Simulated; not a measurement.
# Single-point calculation of Mg$_{24}$O$_{25}$ (charge −1) (part 1 of 3)

- system: Mg$_{24}$O$_{25}$ (defect cell, 49 atoms in the cell, total charge −1)
- method: DFT PBE, scalar-relativistic, plane waves, PAW, spin-polarised

The structure derives from a Materials Project entry.

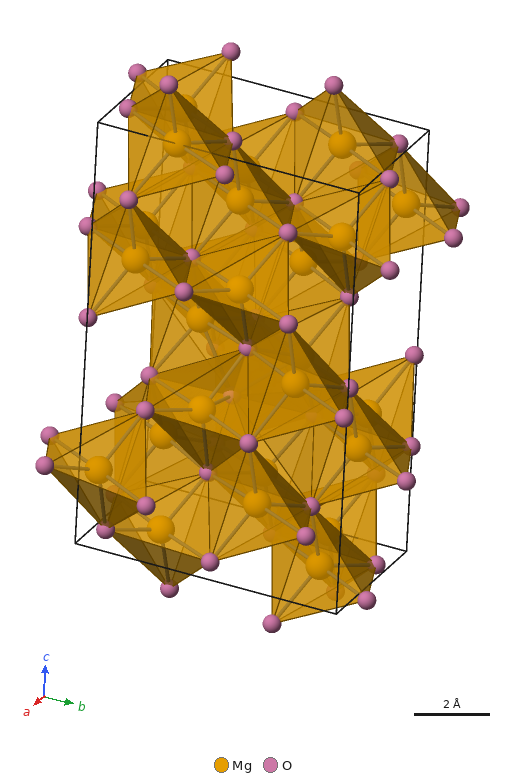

Figure 1. The input geometry (polyhedral view of the cell of the calculation, seen slightly off an axis; polyhedra are completed across the faces of the cell). An atom can appear more than once, as a periodic image.

Input
```yaml
crystal:
  lattice:
    - [5.229567, -3.019292, -4.178041]
    - [-5.229567, 3.019292, -4.178041]
    - [5.229567, 9.057875, 4.17804]
  atoms:
    - { symbol: Mg, position: [0.7910606876, 0.6263068655, 0.168452808] }
    - { symbol: Mg, position: [0.2887660752, 0.1327110698, 0.1736916761], spin: 0.2 }
    - { symbol: Mg, position: [0.6278163026, 0.9528806763, 0.3311016751] }
    - { symbol: Mg, position: [0.1225274723, 0.4524580743, 0.3293007423], spin: 0.2 }
    - { symbol: Mg, position: [0.4617504046, 0.291142453, 0.5026504917], spin: 0.2 }
    - { symbol: Mg, position: [0.9631470761, 0.7897254141, 0.505818802] }
    - { symbol: Mg, position: [0.2924905144, 0.6261760329, 0.6687396467] }
    - { symbol: Mg, position: [0.7878032361, 0.116996819, 0.66270239] }
    - { symbol: Mg, position: [0.1239838164, 0.9592380247, 0.8367482455] }
    - { symbol: Mg, position: [0.623073014, 0.4581284596, 0.8350409647] }
    - { symbol: Mg, position: [0.9475359863, 0.2901424424, -0.0088434494] }
    - { symbol: Mg, position: [0.4518045007, 0.7892443771, -0.0022000738] }
    - { symbol: Mg, position: [0.8663400343, 0.0401459609, 0.1613187936] }
    - { symbol: Mg, position: [0.3678246577, 0.5386805977, 0.1646242652] }
    - { symbol: Mg, position: [0.7069363507, 0.377136584, 0.3376502911] }
    - { symbol: Mg, position: [0.2015924819, 0.8767602175, 0.3360708654] }
    - { symbol: Mg, position: [0.5406207871, 0.6969475047, 0.4932510719] }
    - { symbol: Mg, position: [0.0384070951, 0.2035417837, 0.4987618478] }
    - { symbol: Mg, position: [0.3776202345, 0.0406729609, 0.6693841025] }
    - { symbol: Mg, position: [0.8818558211, 0.5398058159, 0.6761091108] }
    - { symbol: Mg, position: [0.2062650068, 0.371897553, 0.83211126] }
    - { symbol: Mg, position: [0.7054117178, 0.870730432, 0.8303541448] }
    - { symbol: Mg, position: [0.0415300016, 0.7128423911, 0.0044594146] }
    - { symbol: Mg, position: [0.5368013793, 0.2037257657, -0.0018087773] }
    - { symbol: O, position: [0.0388524876, 0.8796582378, 0.1704050039] }
    - { symbol: O, position: [0.5432646544, 0.3730470502, 0.1622518649], spin: 0.19 }
    - { symbol: O, position: [0.8741202278, 0.2058284471, 0.3314382171] }
    - { symbol: O, position: [0.3662924598, 0.7167538589, 0.330104472], spin: 0.15 }
    - { symbol: O, position: [0.7264536797, 0.5435887122, 0.5145331335], spin: 0.08 }
    - { symbol: O, position: [0.2096640723, 0.0424599359, 0.503742086] }
    - { symbol: O, position: [0.5401749308, 0.8687205505, 0.6624755648] }
    - { symbol: O, position: [0.041343872, 0.3698132933, 0.6656340745] }
    - { symbol: O, position: [0.3731858845, 0.2075882607, 0.8343784549] }
    - { symbol: O, position: [0.8751089758, 0.7089430434, 0.8375025283] }
    - { symbol: O, position: [0.202710635, 0.5410986314, -0.0035711949] }
    - { symbol: O, position: [0.6987612851, 0.0365661871, -0.0061239135] }
    - { symbol: O, position: [0.6197053134, 0.7872858442, 0.1633324817] }
    - { symbol: O, position: [0.1032318745, 0.2862651228, 0.1526153105], spin: 0.08 }
    - { symbol: O, position: [0.4629114417, 0.1129305062, 0.337002744], spin: 0.16 }
    - { symbol: O, position: [0.9551675812, 0.6237551162, 0.3356824892] }
    - { symbol: O, position: [0.2861092265, 0.4566861448, 0.5046836174], spin: 0.19 }
    - { symbol: O, position: [0.7905347317, 0.9500644777, 0.4967936048] }
    - { symbol: O, position: [0.1305744546, 0.7934040029, 0.6732445198] }
    - { symbol: O, position: [0.6266230929, 0.2888417096, 0.6707645313] }
    - { symbol: O, position: [0.9543089077, 0.121164356, 0.8297503956] }
    - { symbol: O, position: [0.4561454781, 0.6225186343, 0.8327156744] }
    - { symbol: O, position: [0.7881184739, 0.4601189426, 0.001502975] }
    - { symbol: O, position: [0.2892754581, 0.9611196402, 0.0045735108] }
    - { symbol: O, position: [0.4145987346, 0.4144147338, 0.3335228984], spin: 0.94 }
magnetization:
  spin_polarized: true
total_charge: -1
basis:
  ecutwfc: 420
  fft_grid_basis: typed
kpoints:
  mp_grid: { grid: [2, 2, 2] }
hamiltonian:
  xc: pbe
  pseudopotentials: { kind: paw }
scf:
  occupations: { method: gaussian, width: 0.05 }
output:
  forces: true
  stress: false
  eigenvalues: true
  bader: true
  write_density: true
  volumetric_format: npy
  populations: true
```

Run on 4 threads of Arm Neoverse V1, 24 GiB of memory available, shared host.

Launched with:
```bash
dft run input.yaml --threads 4 --pin off --max-ram 10240MiB --backend cpu --events-out ev --progress --plain --runs-dir out
```

What the program printed
```
Engine: dft, aarch64-unknown-linux-gnu
Pseudopotentials: kind: paw
Pseudopotential: Mg, paw, valence charge 10, recommended cutoff 420 eV (normal), Mg.paw
Pseudopotential: O, paw, valence charge 6, recommended cutoff 420 eV (normal), O.paw
Functional definition: PBE
  parameter kappa = 0.804
  parameter beta = 0.06672455060314922
  exchange = pbe_x(kappa = kappa, mu = beta*pi^2/3)
  correlation = pbe_c(beta = beta)
Crystal: 49 atoms, lattice volume = 527.756 Å³
Basis set: ecut = 420 eV, 10319 PW (Γ), exchange–correlation on 100×100×160 points (8 copies of the dense FFT grid, shifted against one another)
Bands: 246, of which v1, the nominal top of the filled ones, is band 196 counted from 1 (195 counted from 0)
Symmetry: 1 space group operations
Space group: P1 (ITA 1), of the structure as read, at distance tolerance 8.1e-5 Å
Magnetic group: BNS 1.1 (UNI 1), of the structure as read, at distance tolerance 8.1e-5 Å
k-points: 8
Non-local potential: Mg, projectors of the file, l = 0: 3, l = 1: 2, l = 2: 1
Non-local potential: O, projectors of the file, l = 0: 2, l = 1: 2, l = 2: 1
PAW form: soft (Blöchl's): semilocal exchange-correlation on the pseudo side does not see the compensation charge
PAW one-centre angular grid: Mg, 110 points (default); XC on 64 Gauss nodes
PAW one-centre angular grid: O, 110 points (default); XC on 64 Gauss nodes
Initial density: superposition of atomic densities (chi_scale 0.1, normalization cell, long waves kept (reshape's long-wave potential 0.39 eV rms))
Starting moments: Σ|m| = 2.39 μB on 10 of 49 sites
Initial wavefunctions: pseudopotential atomic-orbital guess
Functional: x = pbe(κ = 0.804, μ = 0.2195149727645171), c = pbe(β = 0.06672455060314922)
SCF iter   1: F=—  HF=-60415.285380 eV  |F-HF|=—  |Δ(HF+E_count)|=         —  Δρ=3.69e-2 (↑3.28e-2 ↓3.69e-2)  dr2=1.97e1  dr2_m=3.83e-1  M=1.000 μB ∫|m|=1.186 μB  β_m=0.30  ethr=3.10e-3  ⟨swp⟩=6.0  Hψ=15418  notcnv=0  defer=189
preconditioner: auto → Kerker (q_TF=auto, 2.595 Å⁻¹)  [metal: Δε(μ)=0.013 eV  Ē_g=15.210 eV  σ=0.050 eV  W_gap=0.14  n_scr=150 (ndim 8)  ℏωp=22.8 eV  f_vac=0.000  D(μ)=9.64/eV (n_scr^D=54)]
spin=Collinear: Kerker preconditioning applied to the charge; magnetization (m = ρ↑ − ρ↓) channel mixes plain (no charge-response kernel on spin).
SCF iter   2: F=—  HF=-60413.385999 eV  |F-HF|=—  |Δ(HF+E_count)|=    1.90e0  Δρ=2.69e-2 (↑2.41e-2 ↓2.69e-2)  dr2=1.15e1  dr2_m=2.00e-1  M=1.000 μB ∫|m|=1.150 μB  β_m=0.30  ethr=3.10e-3  ⟨swp⟩=2.0  Hψ=4649  notcnv=0  defer=713
SCF iter   3: F=—  HF=-60411.861946 eV  |F-HF|=—  |Δ(HF+E_count)|=    1.52e0  Δρ=1.06e-2 (↑9.77e-3 ↓1.06e-2)  dr2=1.76e0  dr2_m=1.14e-1  M=1.000 μB ∫|m|=1.125 μB  β_m=0.30  ethr=2.93e-3  ⟨swp⟩=2.1  Hψ=6619  notcnv=0  defer=715
SCF iter   4: F=—  HF=-60411.579300 eV  |F-HF|=—  |Δ(HF+E_count)|=   2.83e-1  Δρ=6.77e-3 (↑6.77e-3 ↓5.45e-3)  dr2=4.15e-1  dr2_m=5.66e-2  M=1.000 μB ∫|m|=1.114 μB  β_m=0.30  ethr=4.51e-4  ⟨swp⟩=2.1  Hψ=5827  notcnv=0  defer=719
SCF iter   5: F=—  HF=-60411.612660 eV  |F-HF|=—  |Δ(HF+E_count)|=   3.34e-2  Δρ=4.82e-3 (↑4.82e-3 ↓3.96e-3)  dr2=2.33e-1  dr2_m=3.05e-2  M=1.000 μB ∫|m|=1.107 μB  β_m=0.30  ethr=1.06e-4  ⟨swp⟩=2.0  Hψ=3301  notcnv=0  defer=719
SCF iter   6: F=—  HF=-60411.736075 eV  |F-HF|=—  |Δ(HF+E_count)|=   1.23e-1  Δρ=2.46e-3 (↑2.35e-3 ↓2.46e-3)  dr2=4.63e-2  dr2_m=1.65e-2  M=1.000 μB ∫|m|=1.100 μB  β_m=0.30  ethr=5.96e-5  ⟨swp⟩=2.0  Hψ=6434  notcnv=0  defer=719
Mixer restart at iter 6: flushing history
spin-set hold released at iteration 6 (site moments contracting): the magnetisation degrees of freedom join the quasi-Newton model from the next iteration; the mixer history was flushed
SCF iter   7: F=—  HF=-60411.742189 eV  |F-HF|=—  |Δ(HF+E_count)|=   6.11e-3  Δρ=1.83e-3 (↑1.73e-3 ↓1.83e-3)  dr2=3.50e-2  dr2_m=9.22e-3  M=1.000 μB ∫|m|=1.097 μB  β_m=0.61  ethr=1.18e-5  ⟨swp⟩=1.1  Hψ=3880  notcnv=0  defer=717
SCF iter   8: F=—  HF=-60411.764065 eV  |F-HF|=—  |Δ(HF+E_count)|=   2.19e-2  Δρ=1.09e-3 (↑4.47e-4 ↓1.09e-3)  dr2=1.82e-2  dr2_m=1.52e-3  M=1.000 μB ∫|m|=1.088 μB  β_m=0.81  ethr=8.95e-6  ⟨swp⟩=2.0  Hψ=6438  notcnv=0  defer=717
SCF iter   9: F=—  HF=-60411.767787 eV  |F-HF|=—  |Δ(HF+E_count)|=   3.72e-3  Δρ=9.69e-4 (↑2.62e-4 ↓9.69e-4)  dr2=1.08e-2  dr2_m=1.10e-3  M=1.000 μB ∫|m|=1.085 μB  β_m=0.90  ethr=4.67e-6  ⟨swp⟩=2.0  Hψ=4607  notcnv=0  defer=717
SCF iter  10: F=—  HF=-60411.766997 eV  |F-HF|=—  |Δ(HF+E_count)|=   7.90e-4  Δρ=4.89e-4 (↑3.41e-4 ↓4.89e-4)  dr2=5.57e-3  dr2_m=1.92e-4  M=1.000 μB ∫|m|=1.084 μB  β_m=0.93  ethr=2.76e-6  ⟨swp⟩=2.0  Hψ=4654  notcnv=0  defer=717
SCF iter  11: F=—  HF=-60411.765784 eV  |F-HF|=—  |Δ(HF+E_count)|=   1.21e-3  Δρ=1.98e-4 (↑1.45e-4 ↓1.98e-4)  dr2=1.97e-3  dr2_m=1.18e-5  M=1.000 μB ∫|m|=1.085 μB  β_m=0.96  ethr=1.42e-6  ⟨swp⟩=2.1  Hψ=5323  notcnv=0  defer=715
SCF iter  12: F=—  HF=-60411.765833 eV  |F-HF|=—  |Δ(HF+E_count)|=   4.94e-5  Δρ=2.21e-4 (↑1.12e-4 ↓2.21e-4)  dr2=1.02e-3  dr2_m=4.15e-5  M=1.000 μB ∫|m|=1.085 μB  β_m=0.98  ethr=5.03e-7  ⟨swp⟩=2.0  Hψ=4457  notcnv=0  defer=715
SCF iter  13: F=—  HF=-60411.765788 eV  |F-HF|=—  |Δ(HF+E_count)|=   4.59e-5  Δρ=1.30e-4 (↑5.97e-5 ↓1.30e-4)  dr2=6.34e-4  dr2_m=1.92e-5  M=1.000 μB ∫|m|=1.085 μB  β_m=0.99  ethr=2.61e-7  ⟨swp⟩=2.0  Hψ=4605  notcnv=0  defer=715
SCF iter  14: F=—  HF=-60411.765675 eV  |F-HF|=—  |Δ(HF+E_count)|=   1.13e-4  Δρ=1.22e-4 (↑4.74e-5 ↓1.22e-4)  dr2=2.67e-4  dr2_m=1.50e-5  M=1.000 μB ∫|m|=1.085 μB  β_m=1.00  ethr=1.62e-7  ⟨swp⟩=2.0  Hψ=4612  notcnv=0  defer=715
SCF iter  15: F=—  HF=-60411.765631 eV  |F-HF|=—  |Δ(HF+E_count)|=   4.41e-5  Δρ=1.08e-4 (↑6.81e-5 ↓1.08e-4)  dr2=1.50e-4  dr2_m=6.08e-6  M=1.000 μB ∫|m|=1.085 μB  β_m=0.85  ethr=6.82e-8  ⟨swp⟩=2.0  Hψ=4696  notcnv=0  defer=715
SCF iter  16: F=—  HF=-60411.765598 eV  |F-HF|=—  |Δ(HF+E_count)|=   3.22e-5  Δρ=2.56e-5 (↑2.18e-5 ↓2.56e-5)  dr2=2.31e-5  dr2_m=6.47e-7  M=1.000 μB ∫|m|=1.085 μB  β_m=0.93  ethr=3.83e-8  ⟨swp⟩=2.0  Hψ=4683  notcnv=0  defer=715
SCF iter  17: F=—  HF=-60411.765660 eV  |F-HF|=—  |Δ(HF+E_count)|=   6.14e-5  Δρ=1.98e-5 (↑9.62e-6 ↓1.98e-5)  dr2=4.19e-6  dr2_m=3.98e-7  M=1.000 μB ∫|m|=1.085 μB  β_m=0.93  ethr=5.90e-9  ⟨swp⟩=2.0  Hψ=6351  notcnv=0  defer=715
SCF iter  18: F=—  HF=-60411.765660 eV  |F-HF|=—  |Δ(HF+E_count)|=   1.37e-7  Δρ=7.77e-6 (↑6.21e-6 ↓7.77e-6)  dr2=1.37e-6  dr2_m=3.65e-8  M=1.000 μB ∫|m|=1.085 μB  β_m=0.97  ethr=1.07e-9  ⟨swp⟩=2.0  Hψ=4697  notcnv=0  defer=715
SCF iter  19: F=—  HF=-60411.765660 eV  |F-HF|=—  |Δ(HF+E_count)|=   6.80e-8  Δρ=4.67e-6 (↑3.84e-6 ↓4.67e-6)  dr2=5.46e-7  dr2_m=5.50e-9  M=1.000 μB ∫|m|=1.085 μB  β_m=0.93  ethr=3.50e-10  ⟨swp⟩=2.0  Hψ=4857  notcnv=0  defer=715
SCF iter  20: F=—  HF=-60411.765660 eV  |F-HF|=—  |Δ(HF+E_count)|=   5.18e-8  Δρ=3.07e-6 (↑2.43e-6 ↓3.07e-6)  dr2=2.47e-7  dr2_m=3.54e-9  M=1.000 μB ∫|m|=1.085 μB  β_m=0.91  ethr=1.40e-10  ⟨swp⟩=2.0  Hψ=4641  notcnv=0  defer=715
SCF iter  21: F=-60411.765660 eV  HF=-60411.765660 eV  |F-HF|=5.96e-8  |Δ(HF+E_count)|=   2.74e-8  Δρ=1.92e-6 (↑1.23e-6 ↓1.92e-6)  dr2=7.81e-8  dr2_m=1.57e-9  M=1.000 μB ∫|m|=1.085 μB  ethr=2.56e-11  ⟨swp⟩=15.6  Hψ=23316  notcnv=0
SCF 1 converged in 21 iterations: F = -60411.765660 eV  dr2 = 7.81e-8
  greatest PAW one-centre occupation: 1.000 electrons in one spin orbital (limit 2), on the Mg atom at site 10 (counted from 0), in its partial waves of l = 0
```

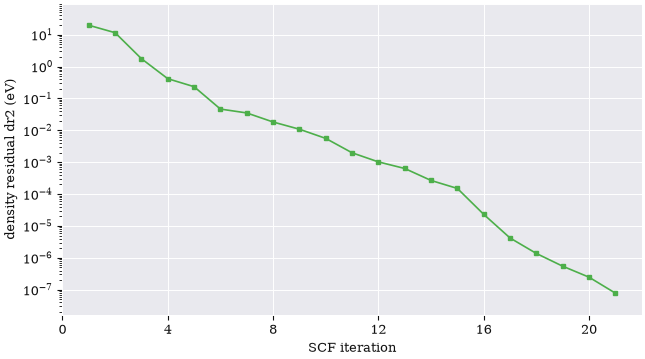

Figure 2. Convergence of the self-consistent field: density residual dr2 against the SCF iteration. The residual falls at every step.

```
SCF converged after 21 iterations
Magnetization: 1.0000 μB (196.0000 up, 195.0000 down)
Absolute magnetization: 1.0852 μB (∫|ρ↑−ρ↓|, with the PAW one-centre terms)
Spin contamination: 0.0032 ħ² per cell (⟨S²⟩ above its minimum at these occupations)
```
